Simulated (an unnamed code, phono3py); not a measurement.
# CsBr (Pm-3m): solver, mesh and scattering choices in phono3py, part 4 of 5

Wanted: the sensitivity of κ of CsBr to the choices of the transport step.

phono3py 4.10.0; DFT LDA, scalar-relativistic, plane waves, PAW; phono3py on the unnamed code's force constants.

So far, κ at 300 K (W/m/K): step 2 (relaxation-time solution) 1.82; step 15 (solver LBTE) 1.90; step 16 (solver RTA with coherences (SMM19)) 1.85; step 17 (delta function Gaussian, sigma 0.03 THz) 1.87; step 18 (delta function Gaussian, sigma 0.1 THz) 1.63.

The database entry behind the starting cell differs from later determinations by our own check (0.1 to 0.3 % short, probably kX units), so it need not match the best structure at ambient conditions.

### Step 19. Two-phonon phase space, third order supercell 3×3×3, supercell 6×6×6

The two-phonon density of states counts the channels open to a mode, without matrix elements.

phono3py.yaml

```yaml
phono3py:
  version: "4.10.0"
  frequency_unit_conversion_factor: 15.633302
  symmetry_tolerance: 1.00000e-05

physical_unit:
  atomic_mass: "AMU"
  length: "angstrom"

space_group:
  type: "Pm-3m"
  number: 221
  Hall_symbol: "-P 4 2 3"

primitive_matrix:
- [  1.000000000000000,  0.000000000000000,  0.000000000000000 ]
- [  0.000000000000000,  1.000000000000000,  0.000000000000000 ]
- [  0.000000000000000,  0.000000000000000,  1.000000000000000 ]

supercell_matrix:
- [   3,   0,   0 ]
- [   0,   3,   0 ]
- [   0,   0,   3 ]

# [primitive_cell block left out]
unit_cell:
  lattice:
  - [     4.139019769900000,     0.000000000000000,     0.000000000000000 ] # a
  - [     0.000000000000000,     4.139019769900000,     0.000000000000000 ] # b
  - [     0.000000000000000,     0.000000000000000,     4.139019769900000 ] # c
  points:
  - symbol: Cs # 1
    coordinates: [  0.000000000000000,  0.000000000000000,  0.000000000000000 ]
    mass: 132.905452
    reduced_to: 1
  - symbol: Br # 2
    coordinates: [  0.500000000000000,  0.500000000000000,  0.500000000000000 ]
    mass: 79.904000
    reduced_to: 2

# [supercell block left out]
phonon_supercell_matrix:
- [   6,   0,   0 ]
- [   0,   6,   0 ]
- [   0,   0,   6 ]

# [phonon_primitive_cell block left out]
# [phonon_supercell block left out]
nac:
  born_effective_charge:
  - # 1 (Cs)
    - [  1.331131348689770,  0.000000000000000,  0.000000000000000 ]
    - [  0.000000000000000,  1.331131348689770,  0.000000000000000 ]
    - [  0.000000000000000,  0.000000000000000,  1.331131348689770 ]
  - # 2 (Br)
    - [ -1.331131348689770,  0.000000000000000,  0.000000000000000 ]
    - [  0.000000000000000, -1.331131348689770,  0.000000000000000 ]
    - [  0.000000000000000,  0.000000000000000, -1.331131348689770 ]
  dielectric_constant:
    - [  3.380489665625677,  0.000000000000000,  0.000000000000000 ]
    - [  0.000000000000000,  3.380489665625677,  0.000000000000000 ]
    - [  0.000000000000000,  0.000000000000000,  3.380489665625676 ]
  unit_conversion_factor: 14.399645
```

Command:

```console
$ phono3py phono3py.yaml --mesh 17 17 17 --jdos --gp 0 --num-freq-points 80
```

Output:

```text
[banner, memory and clock lines left out]
Rust backend (phonors) using rayon (8 threads).
Running in phono3py.load mode.
Spglib version 2.8.0
----------------------------- General settings -----------------------------
Run mode: jdos
HDF5 data compression filter: gzip
Crystal structure was read from "phono3py.yaml".
Supercell (dim): [3 3 3]
Phonon supercell (dim-fc2): [6 6 6]
Primitive matrix:
  [1. 0. 0.]
  [0. 1. 0.]
  [0. 0. 1.]
Spacegroup: Pm-3m (221)
Use -v option to watch primitive cell, unit cell, and supercell structures.
NAC parameters were read from "phono3py.yaml".
fc3 was read from "fc3.hdf5".
fc2 was read from "fc2.hdf5".
----------------------------- Force constants ------------------------------
Max drift of fc3: 0.00000000 (yzz) 0.00000000 (yzz) 0.00000000 (yzz)
Max drift of fc2: 0.00000000 (yy) 0.00000000 (yy)
--------------------------- Calculation settings ---------------------------
Non-analytical term correction (NAC): True
NAC unit conversion factor:  14.39964
BZ integration: Tetrahedron-method
Cutoff frequency: 0.01
Number of frequency sampling points: 80
Mesh sampling: [ 17 17 17 ]
Generating grid system ... [ 17 17 17 ]
  PRB 50, 13035(R) (1994), PRB 55, 10355 (1997)
  G-cutoff distance: 1.00, Number of G-points: 305, Lambda: 0.19
--------------------------------- Joint DOS ---------------------------------
Running harmonic phonon calculations...
======================= Grid point 0 (1/1) =======================
q-point: ( 0.00  0.00  0.00)
Number of triplets: 165
Frequency
  -0.000
   0.000
   0.000
   2.450
   2.450
   2.450
Tetrahedron method is used.
Calculations at 80 frequency points are divided into 8 batches.
1/8: [ 1  2  3  4  5  6  7  8  9 10]
2/8: [11 12 13 14 15 16 17 18 19 20]
3/8: [21 22 23 24 25 26 27 28 29 30]
4/8: [31 32 33 34 35 36 37 38 39 40]
5/8: [41 42 43 44 45 46 47 48 49 50]
6/8: [51 52 53 54 55 56 57 58 59 60]
7/8: [61 62 63 64 65 66 67 68 69 70]
8/8: [71 72 73 74 75 76 77 78 79 80]
JDOS is written into "jdos-m171717-g0.dat".
```

Run time: 6.7 s. Hardware: 8 threads of Intel Xeon at 2.70GHz, shared host; peak memory 0.25 GiB; 7.3 s of CPU time.

The joint density of states at Gamma has structure finer than the step of the table below, so its rows give means over 0.5 THz, whole bins alone (the curve runs from 0 to 7.1 THz). Peaks (THz: height): absorption class 0.09: 28.4, 0.72: 30.9; decay class 3.42: 21.2, 4.23: 22.5, 4.85: 10.7, 5.39: 9.94.

Joint density of states at Gamma against frequency; means over each step:

```csv
frequency (THz),absorption class (1/THz),decay class (1/THz)
0.5,18.0,0.0455
1.0,19.7,0.196
1.5,7.80,0.493
2.0,1.80,1.08
2.5,0.568,2.97
3.0,0.199,7.05
3.5,0.00428,14.1
4.0,0,15.4
4.5,0,13.5
5.0,0,8.84
5.5,0,5.70
6.0,0,0.739
6.5,0,0.185
```

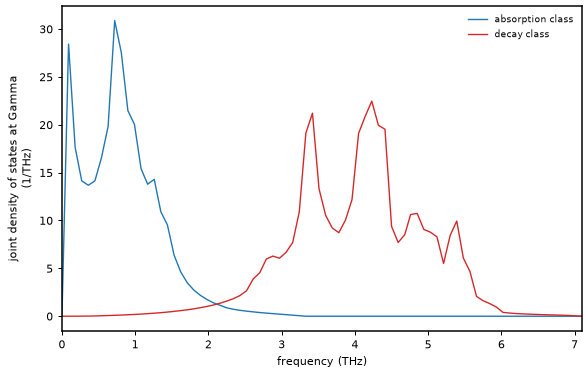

Joint density of states at Gamma, plotted against frequency.

### Step 20. Without the dipole term, third order supercell 3×3×3, supercell 6×6×6

Dropping the dipole term tests how much its part of the interpolation matters for κ.

phono3py.yaml is that of step 19.

Command:

```console
$ phono3py phono3py.yaml --mesh 15 15 15 --br --isotope --nonac --ts 100 300
```

Output:

```text
Rust backend (phonors) using rayon (8 threads).
Running in phono3py.load mode.
Spglib version 2.8.0
----------------------------- General settings -----------------------------
Run mode: conductivity-RTA
HDF5 data compression filter: gzip
Crystal structure was read from "phono3py.yaml".
Supercell (dim): [3 3 3]
Phonon supercell (dim-fc2): [6 6 6]
Primitive matrix:
  [1. 0. 0.]
  [0. 1. 0.]
  [0. 0. 1.]
Spacegroup: Pm-3m (221)
Use -v option to watch primitive cell, unit cell, and supercell structures.
fc3 was read from "fc3.hdf5".
fc2 was read from "fc2.hdf5".
----------------------------- Force constants ------------------------------
Max drift of fc3: 0.00000000 (yzz) 0.00000000 (yzz) 0.00000000 (yzz)
Max drift of fc2: 0.00000000 (yy) 0.00000000 (yy)
--------------------------- Calculation settings ---------------------------
BZ integration: Tetrahedron-method
Temperature:  100.0  300.0
Cutoff frequency: 0.01
Mesh sampling: [ 15 15 15 ]
Generating grid system ... [ 15 15 15 ]
fc3-r2q-transformation over three atoms: True
--------------------------- Phonon calculations ----------------------------
Running harmonic phonon calculations...
-------------------- Lattice thermal conductivity (RTA) --------------------
Running heat capacity calculations...
Running velocity calculations...
Running isotope scattering calculations with tetrahedron method...
======================= Grid point 0 (1/120) =======================
q-point: ( 0.00  0.00  0.00)
Boundary mean free path (millimeter): 1000.000
Mass variance parameters: 0.00e+00 1.56e-04
Number of triplets: 120
Frequency     group velocity (x, y, z)     |gv|
  -0.000   (   0.000    0.000    0.000)    0.000
  -0.000   (   0.000    0.000    0.000)    0.000
   0.000   (   0.000    0.000    0.000)    0.000
   2.450   (   0.000    0.000    0.000)    0.000
   2.450   (   0.000    0.000    0.000)    0.000
   2.450   (   0.000    0.000    0.000)    0.000
======================= Grid point 1 (2/120) =======================
q-point: ( 0.07  0.00  0.00)
Boundary mean free path (millimeter): 1000.000
Mass variance parameters: 0.00e+00 1.56e-04
Number of triplets: 288
Frequency     group velocity (x, y, z)     |gv|
   0.254   (  15.674    0.000    0.000)   15.674
   0.254   (  15.674    0.000    0.000)   15.674
   0.490   (  28.286    0.000    0.000)   28.286
   2.439   (  -1.275    0.000    0.000)    1.275
   2.439   (  -1.275    0.000    0.000)    1.275
   2.744   (  31.600    0.000    0.000)   31.600
[117 grid points left out]
======================= Grid point 1687 (120/120) =======================
q-point: ( 0.47  0.47  0.47)
Boundary mean free path (millimeter): 1000.000
Mass variance parameters: 0.00e+00 1.56e-04
Number of triplets: 344
Frequency     group velocity (x, y, z)     |gv|
   1.854   (   1.881    1.881    1.881)    3.257
   1.868   (   0.759    0.759    0.759)    1.314
   1.868   (   0.759    0.759    0.759)    1.314
   2.601   (   0.151    0.151    0.151)    0.262
   2.601   (   0.151    0.151    0.151)    0.262
   2.609   (  -0.394   -0.394   -0.394)    0.682
=================== End of collection of collisions ===================
----------- Thermal conductivity (W/m-k) with tetrahedron method -----------
#  T(K)        xx         yy         zz         yz         xz         xy
  100.0       5.501      5.501      5.501      0.000      0.000      0.000
  300.0       1.831      1.831      1.831      0.000      0.000      0.000

Thermal conductivity related properties were written into
"kappa-m151515.hdf5".
Summary of calculation was written in "phono3py.yaml".
```

Elapsed: 18 s, on 8 threads; peak memory 0.25 GiB.

Numbers from this step:

* κ at 300 K: 1.831 W/m/K
* κ xx, yy, zz at 300 K: 1.831, 1.831, 1.831 W/m/K

W/m/K. Kappa, by row:

```csv
T (K),xx,yy,zz,yz,xz,xy
100,5.501,5.501,5.501,0,0,0
300,1.831,1.831,1.831,0,0,0
```

κ at 300 K goes from 1.82 to 1.83 W/(m K). Only the interpolation between the solved wavevectors changes, and the fewer these are, the more it matters.

### Step 21. A changed mass, third order supercell 3×3×3, supercell 6×6×6

Changing one mass at fixed force constants separates the effect of mass from that of bonding.

phono3py.yaml is that of step 20.

Command:

```console
$ phono3py phono3py.yaml --mesh 15 15 15 --br --mass 106.324 79.904 --ts 100 300
```

Output:

```text
[banner, memory and clock lines left out]
Rust backend (phonors) using rayon (8 threads).
Running in phono3py.load mode.
Spglib version 2.8.0
----------------------------- General settings -----------------------------
Run mode: conductivity-RTA
HDF5 data compression filter: gzip
Crystal structure was read from "phono3py.yaml".
Supercell (dim): [3 3 3]
Phonon supercell (dim-fc2): [6 6 6]
Primitive matrix:
  [1. 0. 0.]
  [0. 1. 0.]
  [0. 0. 1.]
Spacegroup: Pm-3m (221)
Use -v option to watch primitive cell, unit cell, and supercell structures.
NAC parameters were read from "phono3py.yaml".
fc3 was read from "fc3.hdf5".
fc2 was read from "fc2.hdf5".
----------------------------- Force constants ------------------------------
Max drift of fc3: 0.00000000 (yzz) 0.00000000 (yzz) 0.00000000 (yzz)
Max drift of fc2: 0.00000000 (yy) 0.00000000 (yy)
--------------------------- Calculation settings ---------------------------
Non-analytical term correction (NAC): True
NAC unit conversion factor:  14.39964
BZ integration: Tetrahedron-method
Temperature:  100.0  300.0
Cutoff frequency: 0.01
Mesh sampling: [ 15 15 15 ]
Generating grid system ... [ 15 15 15 ]
fc3-r2q-transformation over three atoms: True
--------------------------- Phonon calculations ----------------------------
  PRB 50, 13035(R) (1994), PRB 55, 10355 (1997)
  G-cutoff distance: 1.00, Number of G-points: 305, Lambda: 0.19
Running harmonic phonon calculations...
-------------------- Lattice thermal conductivity (RTA) --------------------
Running heat capacity calculations...
Running velocity calculations...
======================= Grid point 0 (1/120) =======================
q-point: ( 0.00  0.00  0.00)
Boundary mean free path (millimeter): 1000.000
Number of triplets: 120
Frequency     group velocity (x, y, z)     |gv|
  -0.000   (   0.000    0.000    0.000)    0.000
   0.000   (   0.000    0.000    0.000)    0.000
   0.000   (   0.000    0.000    0.000)    0.000
   2.562   (   0.000    0.000    0.000)    0.000
   2.562   (   0.000    0.000    0.000)    0.000
   2.562   (   0.000    0.000    0.000)    0.000
======================= Grid point 1 (2/120) =======================
q-point: ( 0.07  0.00  0.00)
Boundary mean free path (millimeter): 1000.000
Number of triplets: 288
Frequency     group velocity (x, y, z)     |gv|
   0.272   (  16.785    0.000    0.000)   16.785
   0.272   (  16.785    0.000    0.000)   16.785
   0.465   (  28.600    0.000    0.000)   28.600
   2.550   (  -1.523    0.000    0.000)    1.523
   2.550   (  -1.523    0.000    0.000)    1.523
   3.692   (  -1.654    0.000    0.000)    1.654
[117 grid points left out]
======================= Grid point 1687 (120/120) =======================
q-point: ( 0.47  0.47  0.47)
Boundary mean free path (millimeter): 1000.000
Number of triplets: 344
Frequency     group velocity (x, y, z)     |gv|
   2.064   (   2.679    2.679    2.679)    4.641
   2.087   (   1.045    1.045    1.045)    1.811
   2.087   (   1.045    1.045    1.045)    1.811
   2.604   (  -0.091   -0.091   -0.091)    0.158
   2.604   (  -0.091   -0.091   -0.091)    0.158
   2.619   (  -1.148   -1.148   -1.148)    1.988
=================== End of collection of collisions ===================
----------- Thermal conductivity (W/m-k) with tetrahedron method -----------
#  T(K)        xx         yy         zz         yz         xz         xy
  100.0       7.252      7.252      7.252      0.000     -0.000      0.000
  300.0       2.420      2.420      2.420      0.000     -0.000      0.000

Thermal conductivity related properties were written into
"kappa-m151515.hdf5".
Summary of calculation was written in "phono3py.yaml".
```

The job ended after 15 s (8 threads; peak memory 0.25 GiB; 71 s of CPU time).

Numbers from this step:

| Item | Value |
| --- | --- |
| κ at 300 K | 2.42 W/m/K |
| κ xx, yy, zz at 300 K | 2.42, 2.42, 2.42 W/m/K |

W/m/K. Kappa, by row:

```csv
T (K),xx,yy,zz,yz,xz,xy
100,7.252,7.252,7.252,0,0,0
300,2.42,2.42,2.42,0,0,0
```

Without isotope scattering in either run, κ at 300 K goes from 1.82 to 2.42 W/(m K).

### Step 22. Mass disorder, third order supercell 3×3×3, supercell 6×6×6

A typed mass variance takes the place of the natural one on the sites of one element, as a model of more or less disorder.

phono3py.yaml is that of step 21.

Command:

```console
$ phono3py phono3py.yaml --mesh 15 15 15 --br --isotope --mv 0.01 0.0001563 --ts 100 150 200 300 400 500
```

Output:

```text
[banner, memory and clock lines left out]
Rust backend (phonors) using rayon (8 threads).
Running in phono3py.load mode.
Spglib version 2.8.0
----------------------------- General settings -----------------------------
Run mode: conductivity-RTA
HDF5 data compression filter: gzip
Crystal structure was read from "phono3py.yaml".
Supercell (dim): [3 3 3]
Phonon supercell (dim-fc2): [6 6 6]
Primitive matrix:
  [1. 0. 0.]
  [0. 1. 0.]
  [0. 0. 1.]
Spacegroup: Pm-3m (221)
Use -v option to watch primitive cell, unit cell, and supercell structures.
NAC parameters were read from "phono3py.yaml".
fc3 was read from "fc3.hdf5".
fc2 was read from "fc2.hdf5".
----------------------------- Force constants ------------------------------
Max drift of fc3: 0.00000000 (yzz) 0.00000000 (yzz) 0.00000000 (yzz)
Max drift of fc2: 0.00000000 (yy) 0.00000000 (yy)
--------------------------- Calculation settings ---------------------------
Non-analytical term correction (NAC): True
NAC unit conversion factor:  14.39964
BZ integration: Tetrahedron-method
Temperature:  100.0  150.0  200.0  300.0  400.0 ... 500.0
Cutoff frequency: 0.01
Mesh sampling: [ 15 15 15 ]
Generating grid system ... [ 15 15 15 ]
fc3-r2q-transformation over three atoms: True
--------------------------- Phonon calculations ----------------------------
  PRB 50, 13035(R) (1994), PRB 55, 10355 (1997)
  G-cutoff distance: 1.00, Number of G-points: 305, Lambda: 0.19
Running harmonic phonon calculations...
-------------------- Lattice thermal conductivity (RTA) --------------------
Running heat capacity calculations...
Running velocity calculations...
Running isotope scattering calculations with tetrahedron method...
======================= Grid point 0 (1/120) =======================
q-point: ( 0.00  0.00  0.00)
Boundary mean free path (millimeter): 1000.000
Mass variance parameters: 1.00e-02 1.56e-04
Number of triplets: 120
Frequency     group velocity (x, y, z)     |gv|
  -0.000   (   0.000    0.000    0.000)    0.000
   0.000   (   0.000    0.000    0.000)    0.000
   0.000   (   0.000    0.000    0.000)    0.000
   2.450   (   0.000    0.000    0.000)    0.000
   2.450   (   0.000    0.000    0.000)    0.000
   2.450   (   0.000    0.000    0.000)    0.000
======================= Grid point 1 (2/120) =======================
q-point: ( 0.07  0.00  0.00)
Boundary mean free path (millimeter): 1000.000
Mass variance parameters: 1.00e-02 1.56e-04
Number of triplets: 288
Frequency     group velocity (x, y, z)     |gv|
   0.254   (  15.674    0.000    0.000)   15.674
   0.254   (  15.674    0.000    0.000)   15.674
   0.435   (  26.740    0.000    0.000)   26.740
   2.439   (  -1.275    0.000    0.000)    1.275
   2.439   (  -1.275    0.000    0.000)    1.275
   3.531   (  -1.504    0.000    0.000)    1.504
[117 grid points left out]
======================= Grid point 1687 (120/120) =======================
q-point: ( 0.47  0.47  0.47)
Boundary mean free path (millimeter): 1000.000
Mass variance parameters: 1.00e-02 1.56e-04
Number of triplets: 344
Frequency     group velocity (x, y, z)     |gv|
   1.854   (   1.868    1.868    1.868)    3.235
   1.868   (   0.765    0.765    0.765)    1.325
   1.868   (   0.765    0.765    0.765)    1.325
   2.602   (   0.147    0.147    0.147)    0.254
   2.602   (   0.147    0.147    0.147)    0.254
   2.609   (  -0.386   -0.386   -0.386)    0.668
=================== End of collection of collisions ===================
----------- Thermal conductivity (W/m-k) with tetrahedron method -----------
#  T(K)        xx         yy         zz         yz         xz         xy
  100.0       3.099      3.099      3.099      0.000      0.000      0.000
  150.0       2.241      2.241      2.241      0.000      0.000      0.000
  200.0       1.776      1.776      1.776      0.000      0.000      0.000
  300.0       1.275      1.275      1.275      0.000      0.000      0.000
  400.0       1.005      1.005      1.005      0.000      0.000      0.000
  500.0       0.833      0.833      0.833      0.000      0.000      0.000

Thermal conductivity related properties were written into
"kappa-m151515.hdf5".
Summary of calculation was written in "phono3py.yaml".
```

Wall time 19 s (8 threads); peak memory 0.25 GiB.

Numbers from this step:

- κ at 300 K: 1.275 W/m/K
- κ xx, yy, zz at 300 K: 1.275, 1.275, 1.275 W/m/K

W/m/K. Kappa, by row:

```csv
T (K),xx,yy,zz,yz,xz,xy
100,3.099,3.099,3.099,0,0,0
150,2.241,2.241,2.241,0,0,0
200,1.776,1.776,1.776,0,0,0
300,1.275,1.275,1.275,0,0,0
400,1.005,1.005,1.005,0,0,0
500,0.8328,0.8328,0.8328,0,0,0
```

κ at 300 K goes from 1.82 in the base run to 1.27 W/(m K).

(Part 4 of 5 ends here.)

[Logs are printed without paths, hosts, clocks, repeated set-up lines and the standing remarks that a program may print on its own settings, such as how far it seeks lower states.]

[Hosts, paths, dates, database ids (printed as entryN), source tags and the programs' standing remarks are cut or masked in the printed files.]

[A step with changed settings may run another functional than the one named; its input shows which.]
